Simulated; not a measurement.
# BaZrO₃ in the zone of its parent lattice

BaZrO₃ in the tetragonal space group I4/mcm, a = 5.954 Å and c = 8.428 Å. Its primitive cell is twice as large as that of a simpler lattice with five atoms a cell, if the small shifts of its atoms are ignored. Left: every level that holds over 1.5 % of a small-cell state at that k, drawn alike. Right: the same levels with an area in proportion to that share. Calculated with the r²SCAN functional (a plane-wave cutoff of 500 eV and 6 × 6 × 6 k-points). Zero is the highest filled state on the path. Labels are those of the small cell's zone, taken as ideal.

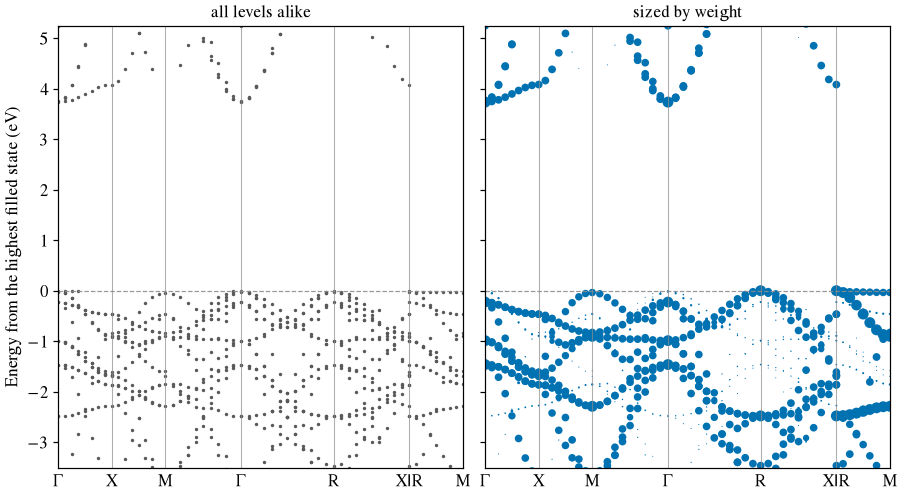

Between −3.5 eV and the highest filled state on the path, 94 % of the weight lies in levels that hold at least 0.8 of a state (levels at one energy counted together), and 4 % in levels under half. The small cell's filled bands are therefore still easy to follow. The gap on this path is 3.74 eV.

Gaps from this functional are too small as a rule. Spin–orbit coupling is left out. BaZrO₃ normally takes another structure (Pm3̄m).

The run (SCF, states at listed k-points, bands and DOS, r2SCAN, BaZrO3, 10 atoms, k-mesh 6×6×6, cutoff 500 eV, dense mesh 8×8×8) took 17 s on 4 threads of AMD EPYC 9R14 (Zen 4), shared host.
